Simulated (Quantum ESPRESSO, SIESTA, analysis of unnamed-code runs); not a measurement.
# GaN (P6_3mc):Be_Ga, a ladder of methods on one cell (SIESTA), part 2 of 3

Question: at which Fermi levels does Be_Ga in GaN (P6_3mc) change its charge, and how much of the answer depends on the k-points? The model is a cell of 72 host atoms with 1 Ga taken out and 1 Be put in.

SIESTA 5.4.2; SIESTA numerical-orbital DFT, PBEsol, DZP basis, PseudoDojo 0.4.1 potentials converted to PSML; charged supercells in a uniform background, point-charge correction with alignment at far sites.

So far. Step 2 (Band edges): The gap at this level is 1.79 eV.

## Step 3: Relaxing each charge state

Level of this step: SIESTA numerical-orbital DFT, PBEsol, DZP basis, PseudoDojo 0.4.1 potentials converted to PSML; relaxation of all atoms of a defect supercell (SIESTA).

Each state starts from the atoms near the defect displaced at random, so that no symmetry of the ideal site is imposed. An odd electron count needs spin polarisation, and the total moment is held fixed to keep the state apart from its neighbours in spin. Charge 0 is shown in full.

The input, defect.fdf:

```
SystemName                      BeGa35N36
SystemLabel                     defect
NumberOfSpecies                 3
NumberOfAtoms                   72
%block ChemicalSpeciesLabel
  1   31 Ga
  2    7 N
  3    4 Be
%endblock ChemicalSpeciesLabel
LatticeConstant                 1.0 Ang
%block LatticeVectors
     9.608457000    -0.001719000     0.000000000
    -4.805718000     8.320308000     0.000000000
     0.000000000     0.000000000    10.426414000
%endblock LatticeVectors
AtomicCoordinatesFormat         Fractional
%block AtomicCoordinatesAndAtomicSpecies
     0.222210187     0.111123047     0.249480790  1
     0.115413915     0.221797785     0.501870933  1
     0.221647753     0.115877440     0.439076904  2
     0.111123042     0.222210286     0.187955034  2
     0.222210187     0.111123047     0.749480790  1
     0.111123146     0.222210286     0.999480742  1
     0.222210291     0.111123047     0.937954986  2
     0.107166542     0.217574634     0.690608099  2
     0.223965820     0.449788128     0.251528128  1
     0.109299917     0.558858729     0.501869127  1
     0.223796031     0.449390007     0.435339983  2
     0.111123042     0.555543619     0.187955034  2
     0.227863480     0.448048264     0.748013177  1
     0.111123146     0.555543619     0.999480742  1
     0.222210291     0.444456381     0.937954986  2
     0.105272307     0.553409031     0.688773133  2
     0.222210187     0.777789714     0.249480790  1
     0.111123146     0.888876953     0.499480742  1
     0.219802985     0.781211169     0.436889837  2
     0.111123042     0.888876953     0.187955034  2
     0.222210187     0.777789714     0.749480790  1
     0.111123146     0.888876953     0.999480742  1
     0.222210291     0.777789714     0.937954986  2
     0.111123042     0.888876953     0.687955034  2
     0.555543521     0.111123047     0.249480790  1
     0.449887302     0.226010828     0.501275734  1
     0.555543625     0.111123047     0.437954986  2
     0.444456375     0.222210286     0.187955034  2
     0.555543521     0.111123047     0.749480790  1
     0.444456479     0.222210286     0.999480742  1
     0.555543625     0.111123047     0.937954986  2
     0.439991006     0.220406099     0.691140150  2
     0.553247992     0.447092268     0.246745922  1
     0.443230767     0.559866167     0.498318446  3
     0.560873751     0.444756018     0.438342768  2
     0.443334034     0.551476239     0.191383841  2
     0.556549740     0.447313190     0.753681835  1
     0.444456479     0.555543619     0.999480742  1
     0.555543625     0.444456381     0.937954986  2
     0.444907364     0.550603977     0.687497552  2
     0.557516789     0.779014034     0.244956398  1
     0.443156482     0.884816015     0.502950994  1
     0.555347234     0.778087699     0.433175965  2
     0.444456375     0.888876953     0.187955034  2
     0.561014924     0.778374857     0.749423240  1
     0.444456479     0.888876953     0.999480742  1
     0.555543625     0.777789714     0.937954986  2
     0.449604508     0.889232331     0.686563491  2
     0.888876854     0.111123047     0.249480790  1
     0.777789813     0.222210286     0.499480742  1
     0.888876958     0.111123047     0.437954986  2
     0.777789709     0.222210286     0.187955034  2
     0.888876854     0.111123047     0.749480790  1
     0.777789813     0.222210286     0.999480742  1
     0.888876958     0.111123047     0.937954986  2
     0.777789709     0.222210286     0.687955034  2
     0.888876854     0.444456381     0.249480790  1
     0.781384112     0.553414886     0.500775008  1
     0.888876958     0.444456381     0.437954986  2
     0.777789709     0.555543619     0.187955034  2
     0.888876854     0.444456381     0.749480790  1
     0.777789813     0.555543619     0.999480742  1
     0.888876958     0.444456381     0.937954986  2
     0.774900460     0.550587683     0.685268635  2
     0.888876854     0.777789714     0.249480790  1
     0.774058543     0.889410184     0.496440825  1
     0.893357303     0.781442637     0.435035235  2
     0.777789709     0.888876953     0.187955034  2
     0.888876854     0.777789714     0.749480790  1
     0.777789813     0.888876953     0.999480742  1
     0.888876958     0.777789714     0.937954986  2
     0.774965821     0.885248540     0.684246800  2
%endblock AtomicCoordinatesAndAtomicSpecies
%block kgrid.MonkhorstPack
    1   0   0  0.25
    0   1   0  0.25
    0   0   1  0.25
%endblock kgrid.MonkhorstPack
XC.Functional                   GGA
XC.Authors                      PBEsol
PAO.BasisSize                   DZP
PAO.EnergyShift                 0.005 Ry
Mesh.Cutoff                     300 Ry
%block PAO.PolarizationScheme
  Be non-perturbative
%endblock PAO.PolarizationScheme
Spin                            polarized
%block DM.InitSpin
    11   0.200
    34   0.200
    35   0.200
    40   0.200
    43   0.200
%endblock DM.InitSpin
Spin.Fix                        true
Spin.Total                      1.0
OccupationFunction              FD
ElectronicTemperature           0.01 eV
MaxSCFIterations                150
SCF.MustConverge                true
SCF.Mixer.Method                Pulay
SCF.Mixer.Weight                0.1
SCF.Mixer.History               10
SCF.DM.Tolerance                3.0e-4
SCF.H.Tolerance                 3.0e-3 eV
WriteForces                     true
Charge.Mulliken                 end
SaveRho                         true
SaveElectrostaticPotential      true
Charge.Hirshfeld                end
Charge.Voronoi                  end
MD.TypeOfRun                    Broyden
MD.Steps                        90
MD.MaxForceTol                  0.04 eV/Ang
MD.MaxDispl                     0.15 Ang
WriteCoorStep                   true
AtomCoorFormatOut               Fractional
```

The run is started by

```console
OMP_NUM_THREADS=1 siesta defect.fdf > defect.out
```

Log:

```text
Version         : 5.4.2

                           ***********************
                           *  WELCOME TO SIESTA  *
                           ***********************

[...]
reinit: Reading from file defect.fdf

reinit: -----------------------------------------------------------------------
reinit: System Name: BeGa35N36
reinit: -----------------------------------------------------------------------
reinit: System Label: defect
reinit: -----------------------------------------------------------------------

[...]
initatom: Reading input for the pseudopotentials and atomic orbitals ----------
Species number:   1 Atomic number:   31 Label: Ga
Species number:   2 Atomic number:    7 Label: N
Species number:   3 Atomic number:    4 Label: Be

[... pseudopotential checks and orbital generation ...]

prinput: Basis input

PAO.BasisType split

%block ChemicalSpeciesLabel
    1   31 Ga                      # Species index, atomic number, species label
    2    7 N                       # Species index, atomic number, species label
    3    4 Be                      # Species index, atomic number, species label
%endblock ChemicalSpeciesLabel

%block PAO.Basis                 # Define Basis set
# WARNING: This information might be incomplete!
Ga                    4                    # Species label, number of l-shells
 n=4   0   2                         # n, l, Nzeta
   6.217      4.287
   1.000      1.000
 n=4   1   2                         # n, l, Nzeta
   8.738      6.186
   1.000      1.000
 n=3   2   1                         # n, l, Nzeta
   3.373
   1.000
 n=4   2   1                         # n, l, Nzeta
   8.738
   1.000
N                     2                    # Species label, number of l-shells
 n=2   0   2                         # n, l, Nzeta
   4.265      2.697
   1.000      1.000
 n=2   1   2 P   1                   # n, l, Nzeta, Polarization, NzetaPol
   5.254      3.313
   1.000      1.000
Be                    3                    # Species label, number of l-shells
 n=1   0   1                         # n, l, Nzeta
   2.014
   1.000
 n=2   0   2                         # n, l, Nzeta
   8.311      5.919
   1.000      1.000
 n=2   1   1                         # n, l, Nzeta
   8.311
   1.000
%endblock PAO.Basis

prinput: ----------------------------------------------------------------------

coor:   Atomic-coordinates input format  =     Fractional

[...]
siesta: System type = bulk

initatomlists: Number of atoms, orbitals, and projectors:     72  1104   926

[... echo of the settings ...]

siesta: k-grid: Number of k-points = 1
siesta: k-points from Monkhorst-Pack grid
siesta: k-cutoff (effective) =     4.803 Ang
siesta: k-point supercell and displacements
siesta: k-grid:     1     0     0      0.250
siesta: k-grid:     0     1     0      0.250
siesta: k-grid:     0     0     1      0.250

diag: Algorithm                                     = D&C
diag: Absolute tolerance                            =  0.100E-15
diag: Orthogonalization factor                      =  0.100E-05

superc: Internal auxiliary supercell:     5 x     5 x     3  =      75
superc: Number of atoms, orbitals, and projectors:   5400  82800  69450

                     ====================================
                        Begin Broyden opt. move =      0
                     ====================================

[...]
superc: Internal auxiliary supercell:     5 x     5 x     3  =      75
superc: Number of atoms, orbitals, and projectors:   5400  82800  69450

outcell: Unit cell vectors (Ang):
        9.608457   -0.001719    0.000000
       -4.805718    8.320308    0.000000
        0.000000    0.000000   10.426414

outcell: Cell vector modules (Ang)   :    9.608457    9.608457   10.426414
outcell: Cell angles (23,13,12) (deg):     90.0000     90.0000    120.0205
outcell: Cell volume (Ang**3)        :    833.4569
[...]
Initializing Density Matrix...

[...]
DM filled with atomic data (user-defined):

InitMesh: MESH = 90 x 90 x 120 = 972000
InitMesh: Mesh cutoff (required, used) =   300.000   323.243 Ry

[...]
iscf     Eharris(eV)        E_KS(eV)     FreeEng(eV)     dDmax     Ef_up Ef_dn(eV) dHmax(eV)
   scf:    1   -82794.983168   -83135.571543   -83135.578363  0.684599 -7.485762 -8.607249 13.451997
[...]
scf:    2   -83224.461953   -83182.638783   -83182.644168  0.045349 -6.911693 -8.061894 10.203550
[...]
scf:    3   -83253.509804   -83230.954960   -83230.955159  0.160546 -5.593444 -6.781228  2.875597
[...]
scf:    4   -83232.493187   -83232.007324   -83232.009592  0.102572 -5.510049 -6.820592  2.705157
[...]
scf:    5   -83232.637009   -83232.442807   -83232.444354  0.020761 -5.300768 -6.709383  1.541220
[...]
scf:    6   -83232.764044   -83232.621329   -83232.622416  0.021587 -5.040513 -6.736775  0.406575
[...]
scf:    7   -83232.669993   -83232.653423   -83232.654184  0.014197 -4.939801 -6.738114  0.396711
[...]
scf:    8   -83232.661679   -83232.660128   -83232.661081  0.009929 -4.951273 -6.751493  0.146020
[...]
scf:    9   -83232.660407   -83232.661271   -83232.662056  0.006387 -4.976591 -6.745825  0.200102
[...]
scf:   10   -83232.662903   -83232.662694   -83232.663556  0.005291 -5.002137 -6.748683  0.027171
[...]
scf:    1   -83233.813244   -83233.807146   -83233.808889  0.040181 -4.361454 -6.787703  0.141384
[...]
scf:    2   -83233.760773   -83233.793044   -83233.794499  0.017433 -4.337505 -6.782269  0.660494
[...]
scf:    3   -83233.809928   -83233.807869   -83233.809570  0.014660 -4.357543 -6.787000  0.011228
[...]
scf:    4   -83233.807899   -83233.807887   -83233.809588  0.000225 -4.357150 -6.787002  0.003080
[...]
scf:    5   -83233.807896   -83233.807892   -83233.809593  0.000047 -4.356991 -6.787016  0.002087
     spin moment: {S} , |S| = {        0.0        0.0    1.00000 }     1.00000

SCF Convergence by DM+H criterion
[...]
SCF cycle converged after 5 iterations

[...]
siesta: E_KS(eV) =           -83233.8079

siesta: Atomic forces (eV/Ang):
     1    0.007117   -0.010593   -0.011096
     2   -0.001866   -0.017131   -0.006675
     3   -0.008093   -0.021405   -0.011174
     4    0.004148   -0.012565   -0.003783
     5    0.006681    0.000957   -0.002603
     6   -0.000923   -0.001307   -0.000028
     7    0.002104    0.001720    0.001390
     8    0.004417   -0.005634   -0.005444
     9    0.009068   -0.007389    0.000086
    10    0.005488   -0.008929   -0.004574
[...]
68    0.006068   -0.000055    0.000468
    69   -0.001429    0.007585    0.013255
    70   -0.005608    0.003605    0.003795
    71   -0.005425    0.001550    0.010565
    72    0.004576    0.009745    0.009173
   Tot    0.016222   -0.033468    0.012458
   Max    0.024970
   Res    0.006497    sqrt( Sum f_i^2 / 3N )
   Max    0.024970    constrained

Stress tensor Voigt[x,y,z,yz,xz,xy] (kbar):       19.98       24.96       10.59        0.86       -0.07        4.80
[...]
outcoor: Relaxed atomic coordinates (fractional):
    0.22292482    0.11187124    0.24971425   1       1  Ga
    0.11583805    0.22921896    0.49907374   1       2  Ga
    0.22260839    0.11216937    0.43791129   2       3  N
    0.11230664    0.22421941    0.18861929   2       4  N
    0.22271512    0.11131519    0.74944985   1       5  Ga
    0.11151359    0.22407398    0.99961956   1       6  Ga
    0.22216659    0.11166870    0.93819850   2       7  N
    0.11130507    0.22217925    0.68780638   2       8  N
    0.22632967    0.44650366    0.25501814   1       9  Ga
    0.11544462    0.55611699    0.49912647   1      10  Ga
    0.23806293    0.45361313    0.44235874   2      11  N
    0.11216248    0.55510626    0.18850550   2      12  N
    0.22754290    0.44638431    0.74538815   1      13  Ga
    0.11158787    0.55535377    0.99952976   1      14  Ga
    0.22295842    0.44512327    0.93540877   2      15  N
    0.11130468    0.55539923    0.68773702   2      16  N
    0.22279101    0.77774698    0.24953595   1      17  Ga
    0.11111052    0.89045116    0.49965121   1      18  Ga
    0.22217184    0.77864765    0.43770957   2      19  N
    0.11154545    0.88932737    0.18783161   2      20  N
[...]
0.44383907    0.55719080    0.50229074   3      34  Be
[...]
0.77620641    0.55532454    0.99937521   1      62  Ga
[...]
0.77805313    0.55524348    0.68766295   2      64  N
    0.88902032    0.77759120    0.24948933   1      65  Ga
    0.77192712    0.88493461    0.49862789   1      66  Ga
    0.88939105    0.77845429    0.43768061   2      67  N
    0.77659412    0.88815524    0.18840169   2      68  N
    0.88895075    0.77714237    0.74902638   1      69  Ga
    0.77636308    0.88852823    0.99942377   1      70  Ga
    0.88867714    0.77779886    0.93784391   2      71  N
    0.77806230    0.88854021    0.68739010   2      72  N

[...]
siesta: Final energy (eV):
siesta:  Band Struct. =  -10898.728923
siesta:       Kinetic =   66820.162547
siesta:       Hartree =   21078.989882
[...]
siesta:         Exch. =  -21381.330560
siesta:         Corr. =   -1385.383022
[...]
siesta:   Exch.-corr. =  -22766.713582
siesta:  Ion-electron = -103675.271437
siesta:       Ion-ion =  -44690.975301
[...]
siesta:         Total =  -83233.807892
siesta:      Fermi_up =      -4.356991
siesta:      Fermi_dn =      -6.787016

siesta: Stress tensor (static) (eV/Ang**3):
siesta:     0.012473    0.002997   -0.000042
siesta:     0.002997    0.015581    0.000536
siesta:    -0.000042    0.000536    0.006611

siesta: Cell volume =        833.456888 Ang**3

siesta: Pressure (static):
siesta:                Solid            Molecule  Units
siesta:          -0.00012585         -0.00012744  Ry/Bohr**3
siesta:          -0.01155504         -0.01170140  eV/Ang**3
siesta:         -18.51320887        -18.74770283  kBar

[...]
mulliken: Qtot =      320.000

[...]
mulliken: Qtot =      319.000

Mulliken Atomic Populations:
Atom #   charge [q] valence [e]      Sz [e]  Species
     1     0.964121   12.035879   -0.003150  Ga
     2     0.855878   12.144122   -0.005224  Ga
     3    -0.902564    5.902564    0.036770  N
     4    -0.900413    5.900413    0.022608  N
     5     0.957726   12.042274   -0.002869  Ga
     6     0.915916   12.084084   -0.002629  Ga
     7    -0.902926    5.902926    0.017327  N
     8    -0.906091    5.906091    0.024452  N
     9     0.843526   12.156474   -0.005672  Ga
    10     0.872895   12.127105   -0.004032  Ga
    11    -0.820269    5.820269    0.060727  N
    12    -0.899334    5.899334    0.030354  N
    13     0.849395   12.150605   -0.003996  Ga
    14     0.916048   12.083952   -0.002969  Ga
    15    -0.898254    5.898254    0.021460  N
    16    -0.902977    5.902977    0.036294  N
    17     0.958977   12.041023   -0.003350  Ga
    18     0.889218   12.110782   -0.003641  Ga
    19    -0.902820    5.902820    0.039642  N
    20    -0.902306    5.902306    0.024683  N
[...]
34     0.773931    3.226069   -0.001571  Be
[...]
62     0.914195   12.085805   -0.003057  Ga
[...]
64    -0.905149    5.905149    0.030372  N
    65     0.964207   12.035793   -0.003185  Ga
    66     0.857919   12.142081   -0.005100  Ga
    67    -0.903330    5.903330    0.036935  N
    68    -0.899945    5.899945    0.022862  N
    69     0.958974   12.041026   -0.002660  Ga
    70     0.915307   12.084693   -0.002656  Ga
    71    -0.903418    5.903418    0.017066  N
    72    -0.905805    5.905805    0.023585  N
 Total     0.000000                1.000000

[...]
Job completed
```

The steps and moves of this run count from the displaced start.

Relaxation path:

| step | energy less that of the first step (eV) | largest force (eV/Å) |
| --- | --- | --- |
| 0 | 0.0000 | 1.7379 |
| 1 | -0.6039 | 1.2377 |
| 2 | -0.9191 | 0.8371 |
| 3 | -1.0676 | 0.4387 |
| 4 | -1.1137 | 0.2360 |
| 5 | -1.1328 | 0.1528 |
| 6 | -1.1399 | 0.1129 |
| 7 | -1.1434 | 0.0677 |
| 8 | -1.1448 | 0.0272 |

The atoms that moved most (Å):

| atom | dx | dy | dz | length |
| --- | --- | --- | --- | --- |
| N35 | -0.149 | 0.061 | 0.038 | 0.166 |
| N43 | -0.001 | -0.129 | 0.091 | 0.158 |
| N11 | 0.117 | 0.035 | 0.073 | 0.142 |
| N40 | -0.025 | 0.040 | -0.134 | 0.142 |
| Ga41 | -0.008 | -0.042 | 0.100 | 0.109 |
| Ga58 | -0.095 | 0.021 | -0.018 | 0.099 |
| Ga37 | -0.024 | -0.009 | -0.086 | 0.089 |
| Ga33 | 0.016 | -0.009 | 0.082 | 0.084 |

Neighbours of Be34 at the end:

| atom | distance (Å) |
| --- | --- |
| N40 | 1.798 |
| N43 | 1.821 |
| N11 | 1.822 |
| N35 | 1.860 |
| Ga45 | 3.103 |
| Ga13 | 3.109 |
| Ga37 | 3.131 |
| Ga42 | 3.143 |
| Ga9 | 3.150 |
| Ga66 | 3.150 |
| Ga10 | 3.150 |
| Ga41 | 3.150 |
| Ga2 | 3.151 |
| Ga26 | 3.167 |
| Ga58 | 3.167 |
| Ga33 | 3.174 |

Energies on the run's own zero. States near gap, by row:

| spin | k | band | energy (eV) | filled by count |
| --- | --- | --- | --- | --- |
| up | 0 | 316 | -7.144 | 1 |
| up | 0 | 317 | -7.097 | 1 |
| up | 0 | 318 | -7.074 | 1 |
| up | 0 | 319 | -6.854 | 1 |
| up | 0 | 320 | -6.83 | 1 |
| up | 0 | 321 | -3.224 | 0 |
| up | 0 | 322 | -2.523 | 0 |
| up | 0 | 323 | -2.444 | 0 |
| up | 0 | 324 | -2.184 | 0 |
| down | 0 | 315 | -7.133 | 1 |
| down | 0 | 316 | -7.1 | 1 |
| down | 0 | 317 | -7.051 | 1 |
| down | 0 | 318 | -7.043 | 1 |
| down | 0 | 319 | -6.828 | 1 |
| down | 0 | 320 | -6.746 | 0 |
| down | 0 | 321 | -3.204 | 0 |
| down | 0 | 322 | -2.494 | 0 |
| down | 0 | 323 | -2.418 | 0 |

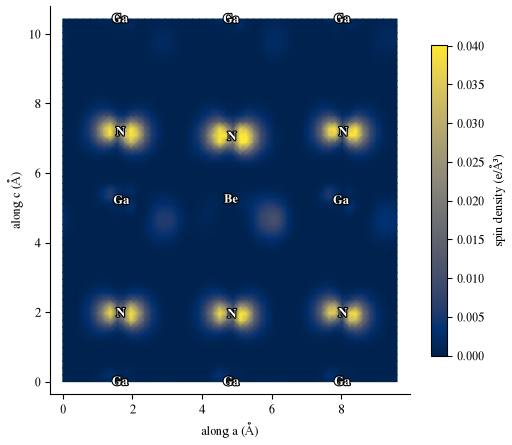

Spin density in the ac plane at fractional y = 0.556, through the centre, with atoms of Ga and N and Be within 0.45 Å of it.

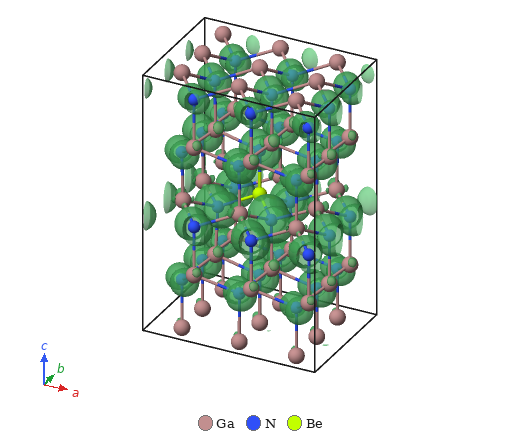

Surface of spin density = 0.004 e/Å³, which holds about 70 % of the integral of its size.

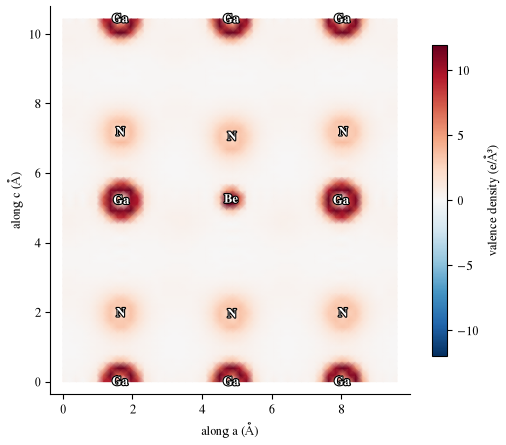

Valence density in the ac plane at fractional y = 0.556, through the centre, with atoms of Ga and N and Be within 0.45 Å of it. It is the smooth field of the valence electrons, not physical close to the nuclei.

The states that were run, at one point at (¼, ¼, ¼), on 1 MPI rank of Arm Neoverse V2, shared host:

| charge | moment (μB) | outcome | structures computed | largest displacement of a host atom from its site (Å) | lowest empty less highest filled level (eV) |
| --- | --- | --- | --- | --- | --- |
| −1 | 0 | converged | 9 | 0.14 | 3.55 |
| 0 | 1 | converged | 9 | 0.14 | 0.08 |

Against the host's sites the lattice moves most at charge 0 (0.14 Å); the smallest move among the states is 0.14 Å.

[end of part 2 of 3]

[Logs are printed without paths, hosts, clocks, repeated set-up lines and the standing remarks that a program may print on its own settings, such as how far it seeks lower states.]

[Hosts, paths, dates, database ids (printed as entryN), source tags and the programs' standing remarks are cut or masked in the printed files.]

[For some hosts the program warned that the k-mesh of the response run may be too coarse for force constants and the static dielectric constant; such warnings are not shown here.]

[Charge tables in the logs are Mulliken or Hirshfeld populations, whose sizes and signs can differ; where basis functions stand at a vacancy, SIESTA counts their charge against the missing atom's valence.]

[In relaxation paths of CP2K, step 0 can be the structure after the first move, since the trajectory file begins there, and the last row can be the final structure solved once more.]

[This study's Quantum ESPRESSO runs used version 7.5.]
